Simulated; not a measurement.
Run report: C3H3Li, single-point calculation

The run: single-point calculation of C3H3Li. Method and program: RKS PBE0-D4/def2-TZVPP.

The geometry comes from this level: PBE0-D4/def2-TZVP.

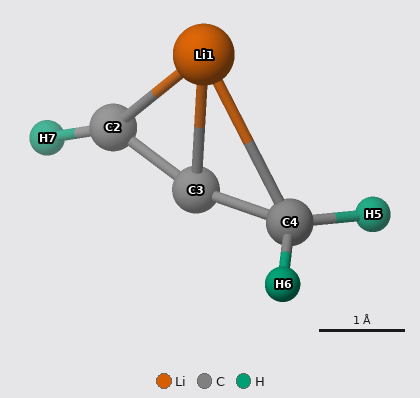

Figure 1. The input geometry (ball-and-stick view, seen at a tilt; atoms are numbered from 1 in the order of the input). Sticks mark near contacts. Bond lengths as drawn: C–C 1.27 to 1.35 Å, C–H 1.08 to 1.09 Å and C–Li 1.95 to 2.26 Å.

## Input
```yaml
crystal:
  periodic: [false, false, false]
  atoms:
    - {symbol: Li, position_ang: [-1.793629, -0.378781, 0.039845]}
    - {symbol: C, position_ang: [-0.573299, -1.930131, -0.299587]}
    - {symbol: C, position_ang: [0.084437, -0.857408, -0.147705]}
    - {symbol: C, position_ang: [0.310272, 0.458461, 0.071091]}
    - {symbol: H, position_ang: [0.540622, 1.114819, -0.762964]}
    - {symbol: H, position_ang: [0.640391, 0.796243, 1.049082]}
    - {symbol: H, position_ang: [-0.273232, -2.947189, -0.494071]}
basis:
  gaussian: {orbitals: def2-TZVPP}
hamiltonian: {xc: pbe0, dispersion: d4}
output: {orbitals: {seedname: orbitals}}
```

Command:
```bash
dft run in.yaml --threads 2 --pin off --events-out ev --progress --plain --max-ram 4352MiB
```

## What the program printed
```
Functional definition: PBE0
  name "PBE0"
  cite "Adamo & Barone, J. Chem. Phys. 110, 6158 (1999) doi:10.1063/1.478522"
  cite "Perdew, Burke & Ernzerhof, Phys. Rev. Lett. 77, 3865 (1996) doi:10.1103/PhysRevLett.77.3865"
  parent pbe
  parameter a = 0.25
  parameter kappa = 0.804
  parameter beta = 0.06672455060314922
  exchange = (1 - a)*pbe_x(kappa = kappa, mu = beta*pi^2/3) + a*exact_x
  correlation = pbe_c(beta = beta)
862 factors; their error is unknown
mean field evaluation 1: about -3350.8540 eV, gradient 5.8e1 eV
mean field evaluation 2: about -3346.2879 eV, gradient 6.8e1 eV
mean field evaluation 4: about -3359.3064 eV, gradient 7.5e0 eV
mean field evaluation 8: about -3359.4424 eV, gradient 3.9e-1 eV
mean field -3359.44264489 eV, -123.4572400878 hartree, gradient 2.9e-5 eV, S^2 0.000000; 0 other end points of the search recorded, 0 dependent functions left out
reference -3359.44267562 eV, -123.4572412169 hartree; 12, 12 occupied and 142, 142 virtual orbitals, 862 factors
Total energy: -3359.52678912 eV, -123.4603323310 hartree
```

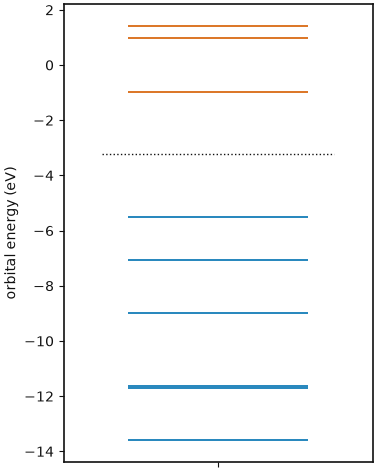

Figure 2. Orbital energies near the frontier; the dotted line parts filled from empty levels, and levels within 0.02 eV of each other stand side by side. Highest filled −5.49 eV, lowest empty −0.98 eV, 4.51 eV apart.

## Summary

| quantity | value |
| --- | --- |
| outcome | converged |
| total energy | −3359.5268 eV |
| mean-field energy | −3359.4427 eV |
| dispersion energy | −0.0841 eV |
| SCF solution under orbital rotations | stable |
| HOMO | −5.49 eV |
| LUMO | −0.98 eV |
| hardware | 2 threads of Arm Neoverse V2, 23 GiB of memory available, shared host |
| wall time | 1.6 s (CPU time 3 s) |
| peak memory | 0.22 GiB |
